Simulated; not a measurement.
## Single-point calculation, with input and output: SrGaSnH

SrGaSnH (Cm, 4 atoms in the cell), computed with DFT r2SCAN, scalar-relativistic, plane waves, PAW, no spin polarisation.

The structure derives from an entry of the Crystallography Open Database. It belongs to a series of runs on one base structure; here: atom 1 (Sr) moved by (+0.300, +0.000) A along y and z. Figures and captions count atoms from 1; the log counts them from 0 in places.

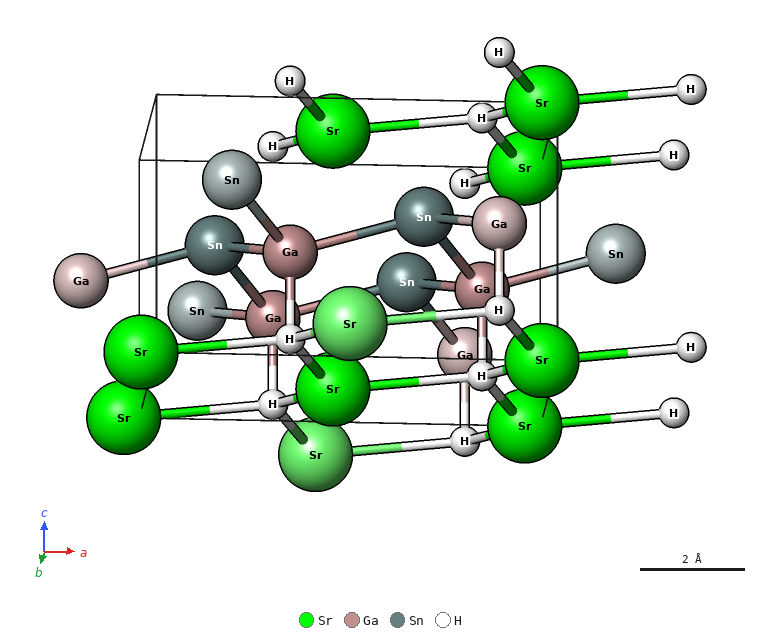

Figure 1. The structure (ball-and-stick view of the cell 2 times as large as that of the calculation, set on its symmetry axes, seen at an oblique angle; neighbours outside the cell are drawn fainter). An atom can appear more than once, as a periodic image.

Summary

```json
{"quantity": "outcome", "value": "converged"}
{"quantity": "space group (tolerance 0.01 Å)", "value": "Cm (8)"}
{"quantity": "electrons treated", "value": "38"}
{"quantity": "free energy", "value": "−13402.0750 eV"}
{"quantity": "Fermi energy", "value": "8.664 eV"}
{"quantity": "gap on the k-point mesh", "value": "0.81 eV"}
{"quantity": "pressure", "value": "−0.49 GPa"}
{"quantity": "largest force (length of the vector)", "value": "0.688 eV/Å"}
{"quantity": "hardware", "value": "1 thread of Arm Neoverse V1, 24 GiB of memory available, shared host"}
{"quantity": "wall time", "value": "50 s"}
{"quantity": "peak memory", "value": "0.59 GiB"}
```

Input
```yaml
crystal:
  lattice:
    - [4.4829020427, 0.0, 0.0]
    - [-2.2414510213, 3.8823070516, 0.0]
    - [0.0, 0.0, 5.1912]
  atoms:
    - { symbol: Sr, position: [0.0386368203, 0.0772736406, 0.0] }
    - { symbol: Ga, position: [0.6666666667, 0.3333333333, 0.6006] }
    - { symbol: Sn, position: [0.3333333333, 0.6666666667, 0.4521] }
    - { symbol: H, position: [0.6666666667, 0.3333333333, 0.9366] }
basis:
  ecutwfc: 500
kpoints:
  mp_grid: { grid: [6, 6, 6] }
hamiltonian:
  xc: r2scan
scf:
  occupations: { method: gaussian, width: 0.05 }
output:
  forces: true
  stress: true
  eigenvalues: true
  write_density: true
  write_potential: true
  elf: true
  volumetric_format: npy
```

Command:
```bash
dft run input.yaml --threads 1 --pin off --max-ram 2560MiB --backend cpu --events-out ev --progress --plain --runs-dir out
```

Log
```
Engine: dft, aarch64-unknown-linux-gnu
Pseudopotentials: kind: paw
Pseudopotential: Sr, paw, valence charge 10, recommended cutoff 500 eV (meta_gga), Sr.paw
Pseudopotential: Ga, paw, valence charge 13, recommended cutoff 500 eV (meta_gga), Ga.paw
Pseudopotential: Sn, paw, valence charge 14, recommended cutoff 500 eV (meta_gga), Sn.paw
Pseudopotential: H, paw, valence charge 1, recommended cutoff 500 eV (meta_gga), H.paw
Functional definition: r2SCAN
  parameter k0 = 0.174
  parameter k1 = 0.065
  parameter a1 = 4.9479
  exchange = r2scan_x(k0 = k0, k1 = k1, a1 = a1)
  correlation = r2scan_c
Crystal: 4 atoms, lattice volume = 90.348 Å³
Basis set: ecut = 500 eV, 2305 PW (Γ), exchange–correlation on 144×144×160 points (64 copies of the dense FFT grid, shifted against one another)
Bands: 23, of which v1, the nominal top of the filled ones, is band 19 counted from 1 (18 counted from 0)
Symmetry: 2 space group operations
Space group: Cm (ITA 8), of the structure as read, at distance tolerance 4.5e-5 Å
k-points: 68 of 216 (time reversal used)
Non-local potential: Sr, projectors of the file, l = 0: 3, l = 1: 2, l = 2: 2
Non-local potential: Ga, projectors of the file, l = 0: 2, l = 1: 2, l = 2: 3, l = 3: 1
Non-local potential: Sn, projectors of the file, l = 0: 2, l = 1: 2, l = 2: 2, l = 3: 2
Non-local potential: H, projectors of the file, l = 0: 2, l = 1: 1
PAW form: soft (Blöchl's): semilocal exchange-correlation on the pseudo side does not see the compensation charge
PAW frozen core: Sr, regenerated for the run's functional (the file was generated under x = pbe(κ = 0.804, μ = 0.2195149727645171), c = pbe(β = 0.06672455060314922))
PAW frozen core: Ga, regenerated for the run's functional (the file was generated under x = pbe(κ = 0.804, μ = 0.2195149727645171), c = pbe(β = 0.06672455060314922))
PAW frozen core: Sn, regenerated for the run's functional (the file was generated under x = pbe(κ = 0.804, μ = 0.2195149727645171), c = pbe(β = 0.06672455060314922))
PAW one-centre angular grid: Sr, 302 points (default); XC on 160 Gauss nodes
PAW one-centre angular grid: Ga, 590 points (default); XC on 160 Gauss nodes
PAW one-centre angular grid: Sn, 590 points (default); XC on 249 of its mesh's 2787 points in the sphere
PAW one-centre angular grid: H, 302 points (default); XC on 160 Gauss nodes
Initial density: superposition of atomic densities (neutral atoms: chi_scale 0, normalization atom), corrected by the library's trained network
Initial wavefunctions: pseudopotential atomic-orbital guess
Functional: x = r2scan, c = r2scan; τ floored in thin density (d = 2e-4 eV/Å³)
SCF iter   1: F=—  HF=-13402.027488 eV  |F-HF|=—  |Δ(HF+E_count)|=         —  Δρ=6.01e-3  dr2=3.07e-2  dr2_τ=1.07e-2  ethr=1.77e-3  ⟨swp⟩=7.8  Hψ=9073  notcnv=0
preconditioner: auto → Resta (q_TF=auto, 2.362 Å⁻¹)  ε∞=2.8  [insulator: Δε(μ)=0.764 eV  Ē_g=17.495 eV  σ=0.050 eV  W_gap=1.00  n_scr=20 (ndim 8)  ℏωp=23.4 eV  f_vac=0.000  D(μ)=0.00/eV (n_scr^D=0)  ε∞_Penn≈2.8]
SCF iter   2: F=—  HF=-13402.075040 eV  |F-HF|=—  |Δ(HF+E_count)|=   4.76e-2  Δρ=2.44e-3  dr2=6.38e-3  dr2_τ=2.56e-4  ethr=8.07e-5  ⟨swp⟩=2.9  Hψ=3349  notcnv=0
SCF iter   3: F=—  HF=-13402.074762 eV  |F-HF|=—  |Δ(HF+E_count)|=   2.78e-4  Δρ=1.57e-3  dr2=2.01e-3  dr2_τ=8.15e-5  ethr=1.68e-5  ⟨swp⟩=2.0  Hψ=2241  notcnv=0
SCF iter   4: F=—  HF=-13402.074954 eV  |F-HF|=—  |Δ(HF+E_count)|=   1.92e-4  Δρ=2.80e-4  dr2=5.63e-5  dr2_τ=2.95e-6  ethr=5.29e-6  ⟨swp⟩=2.1  Hψ=2489  notcnv=0
SCF iter   5: F=—  HF=-13402.074973 eV  |F-HF|=—  |Δ(HF+E_count)|=   1.87e-5  Δρ=8.95e-5  dr2=7.76e-6  dr2_τ=4.49e-7  ethr=1.48e-7  ⟨swp⟩=2.1  Hψ=2856  notcnv=0
SCF iter   6: F=—  HF=-13402.074978 eV  |F-HF|=—  |Δ(HF+E_count)|=   4.61e-6  Δρ=1.76e-5  dr2=3.44e-7  dr2_τ=1.05e-8  ethr=2.04e-8  ⟨swp⟩=2.0  Hψ=2516  notcnv=0
SCF iter   7: F=-13402.074978 eV  HF=-13402.074978 eV  |F-HF|=6.43e-9  |Δ(HF+E_count)|=   2.55e-7  Δρ=3.74e-6  dr2=1.62e-8  dr2_τ=7.98e-10  ethr=2.63e-10  ⟨swp⟩=12.3  Hψ=13925  notcnv=0
SCF 1 converged in 7 iterations: F = -13402.074978 eV  dr2 = 1.62e-8
  greatest PAW one-centre occupation: 0.993 electrons in one spin orbital (limit 2), on the Ga atom at site 1 (counted from 0), in its partial waves of l = 2
```

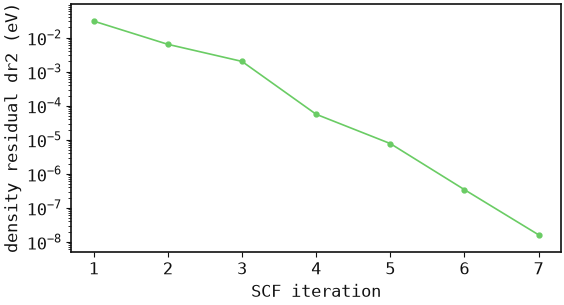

Figure 2. Convergence of the self-consistent field: density residual dr2 against the SCF iteration. The residual falls at every step.

```
SCF converged after 7 iterations
Free energy (F): -13402.074978 eV
Harris-Foulkes:  -13402.074978 eV  (|F-HF|=6.43e-9)
Internal energy: -13402.074978 eV  (E = F + TS)
E sigma→0 (E₀):  -13402.074978 eV
Fermi energy:    8.664216 eV
--- Per-component energies (eV) ---
  E_band       = -284.059311
  E_kinetic    = 561.547033
  E_local      = -3941.594757  (includes V_loc(G=0)·N_el)
  E_nonlocal   = 595.004542
  E_hartree    = 1833.561519
  E_xc         = -609.646025
  E_vxc        = -354.491116  (∫ρ·V_xc dr)
  E_paw        = -8879.542356  (= ΣΔE_a)
  E_vpaw       = -831.480816  (= ΣTr[D̂ρ^β])
  E_aug_tail   = -0.000476  (compensation charges beyond the density's cutoff)
  E_vtau       = 19.831235  (kinetic-family band-sum trace: ∫τ·v_τ [+ j·A + Jᵃ·Aᵃ] dr)
  E_ewald      = -2961.340671
  E_core_change = -0.063787  (= ΣΔE_core)
  E_smearing   = -0.000000  (= −TS)
  E_closure    = 0.000000  (closes the sum)
  Σ components = -13402.074978   (vs F -13402.074978, Δ=0.00e0)
--- Forces (eV/Å), atoms counted from 1 ---
  atom   1  Sr    -0.00000000    -0.68776525     0.02584105
  atom   2  Ga     0.00000000     0.20690932     0.00321825
  atom   3  Sn     0.00000000     0.34119010     0.19314196
  atom   4  H      0.00000000     0.13964765    -0.22216847
  max |Σ_I F_I| component: 3.28e-5 eV/Å
--- Stress (GPa, compression-positive) ---
       -0.406941      -0.000000       0.000000
       -0.000000      -0.646515       0.144878
        0.000000       0.144878      -0.411376
  P = ⅓ Tr σ = -0.4883 GPa (-4.883 kbar)
--- Band table (eV; the first three rows and the last of 68) ---
  k-point 0: bands = ["-28.8713", "-13.3382", "-13.3308", "-13.2587", "-13.2476", "-13.2381", "-10.3381", "-10.2171", "-10.2078", "-7.1961", "-7.1282", "-7.1203", "-7.0936", "-7.0936", "-1.8616", "3.1590", "6.3608", "7.7546", "7.8153", "9.1916", "11.1004", "11.3271", "12.4137"]
  k-point 1: bands = ["-28.8712", "-13.3382", "-13.3307", "-13.2591", "-13.2477", "-13.2377", "-10.3466", "-10.2157", "-10.2078", "-7.1951", "-7.1282", "-7.1206", "-7.0937", "-7.0934", "-1.7508", "2.7616", "6.6941", "7.8564", "7.9169", "9.3249", "10.6961", "10.8592", "11.9407"]
  k-point 2: bands = ["-28.8710", "-13.3383", "-13.3304", "-13.2598", "-13.2480", "-13.2369", "-10.3636", "-10.2129", "-10.2078", "-7.1930", "-7.1281", "-7.1211", "-7.0939", "-7.0930", "-1.4941", "2.0670", "7.3187", "8.1033", "8.1268", "9.3298", "10.2512", "10.2959", "11.4164"]
  k-point 67: bands = ["-28.8652", "-13.3346", "-13.3281", "-13.2599", "-13.2515", "-13.2314", "-10.3381", "-10.3191", "-10.2559", "-7.1772", "-7.1375", "-7.1142", "-7.0964", "-7.0880", "0.0050", "1.5654", "4.7257", "5.5894", "7.2374", "9.8065", "10.5369", "11.3906", "12.2524"]
```

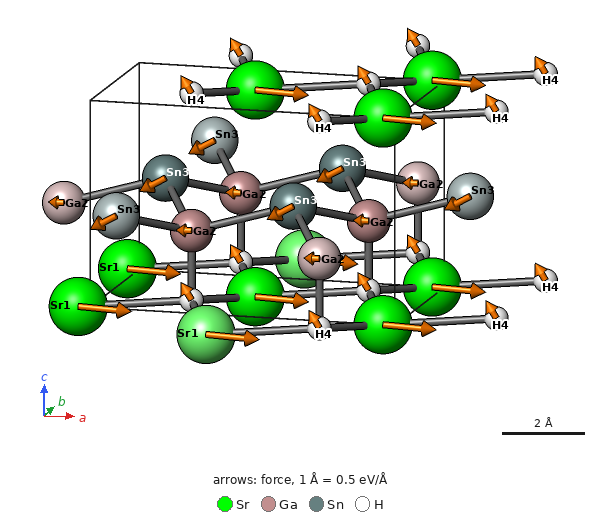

Figure 3. Forces on the atoms as orange arrows (ball-and-stick view of the cell 2 times as large as that of the calculation, set on its symmetry axes, seen slightly off an axis; neighbours outside the cell are drawn fainter; atoms are numbered from 1 in the order of the input). The largest act on Sr1 (0.69 eV/Å); Sn3 (0.39 eV/Å); H4 (0.26 eV/Å); Ga2 (0.21 eV/Å). The geometry is not a stationary point of this energy.

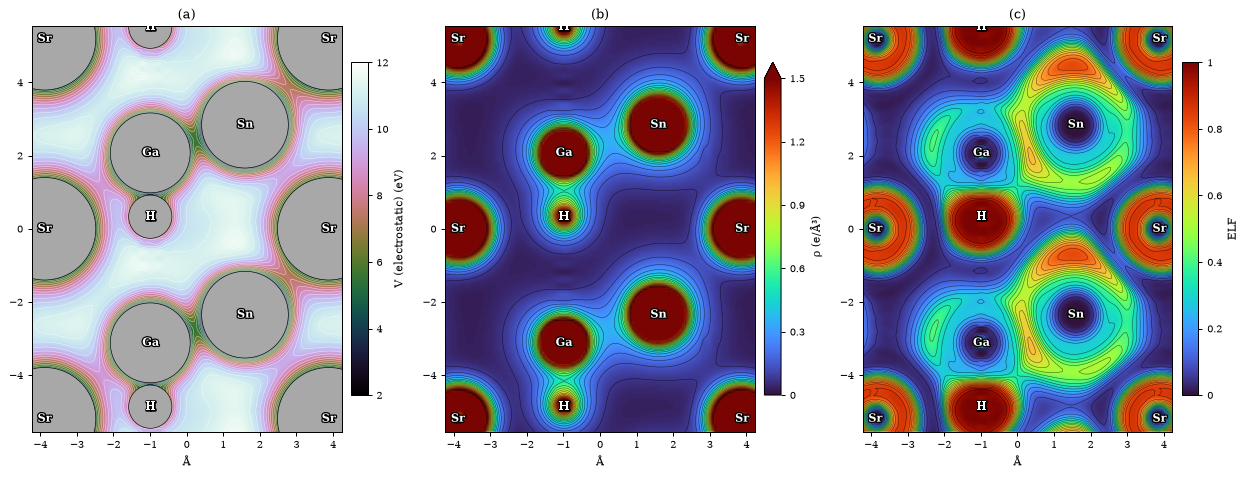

Figure 4. (a) electrostatic potential (local pseudopotential plus Hartree) felt by an electron; (b) valence electron density; (c) electron localisation function on the (010) plane of the conventional cell. Grey discs, where drawn, cover atomic cores. Ga–H (1.74 Å): ρ is about 0.64 e/Å³ halfway, with its minimum of 0.52 e/Å³ about 1.0 Å from Ga; the ELF climbs to about 1 towards the hydrogen, as it does in any bond to H. Ga–Sn (2.70 Å): the density is about 0.35 e/Å³ at the midpoint; the ELF peaks at about 0.65 between the atoms. Away from the nuclei the density in this plane falls to 0.02 e/Å³ at its lowest. The strong features right at Sr lie inside the PAW spheres (semicore, d or f shells) and say nothing about bonding. Outside the cores the potential energy rises away from the atoms and is highest about 1.4 Å from the nearest atoms; outside the discs it spans about 9 eV, and its zero is arbitrary. Core electrons are frozen (PAW), so the fields are smoothed inside the atomic spheres.

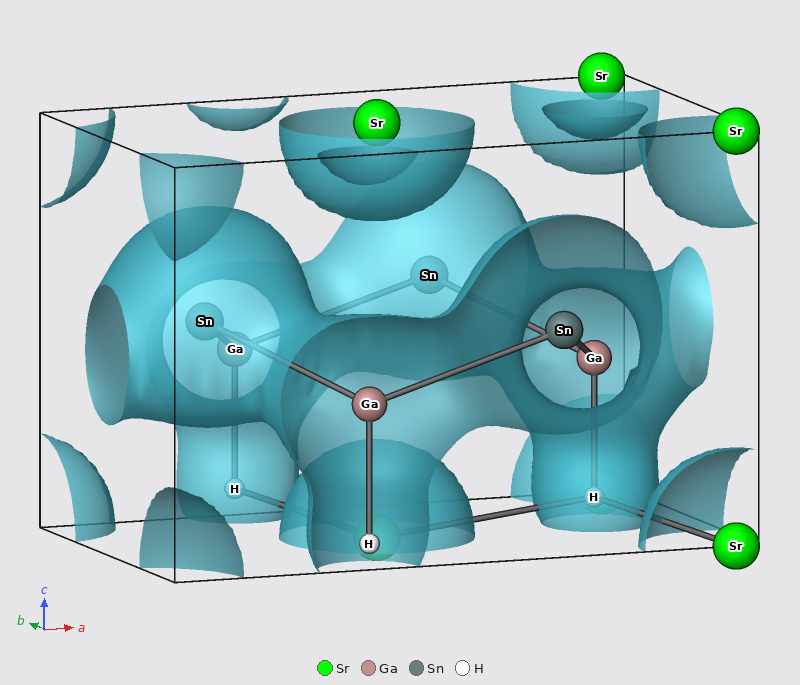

Figure 5. Isosurface of the valence electron density at 0.2 e/Å³ (cyan), seen slightly off an axis. Sticks mark near contacts. The outline is the cell set on symmetry axes. At this value the density is joined into sheets; it holds about 85 % of the electrons treated as valence (semicore included). It is pinched off along the Sr–H (2.47 Å) contacts. On the grid the lowest density along these lines, outside the cores, is 0.52 e/Å³ (Ga–H, 1.74 Å), 0.15 e/Å³ (Sr–H, 2.47 Å) and 0.35 e/Å³ (Ga–Sn, 2.70 Å).

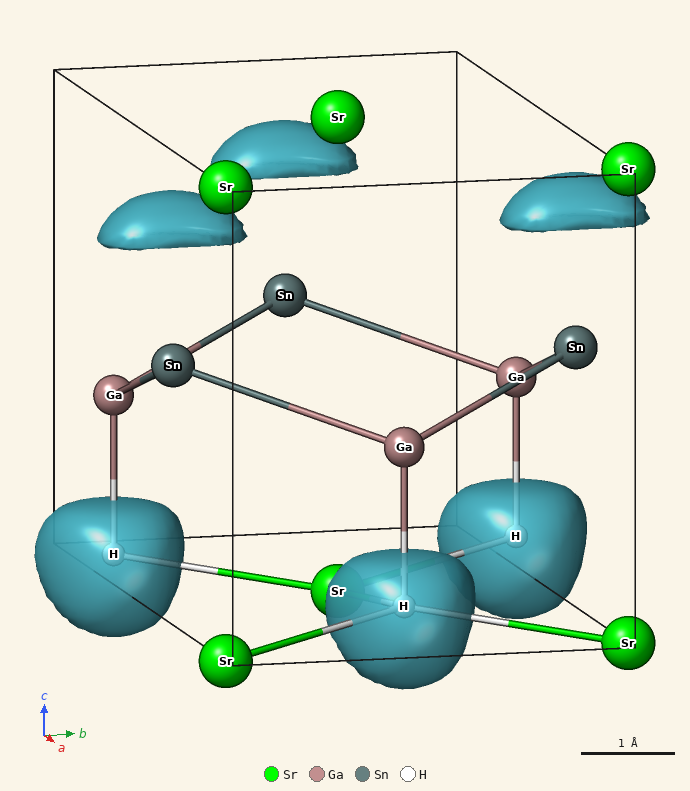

Figure 6. Isosurface of the ELF at 0.75 (cyan), seen slightly off an axis. Only the valence region is drawn (cores and ρ < 0.01 e/Å³ removed). Sticks mark near contacts. The outline is the cell set on symmetry axes. Values along the shortest contacts: Ga–H (1.74 Å): the ELF climbs to about 1 towards the hydrogen. Sr–H (2.47 Å): the ELF climbs to about 1 towards the hydrogen.
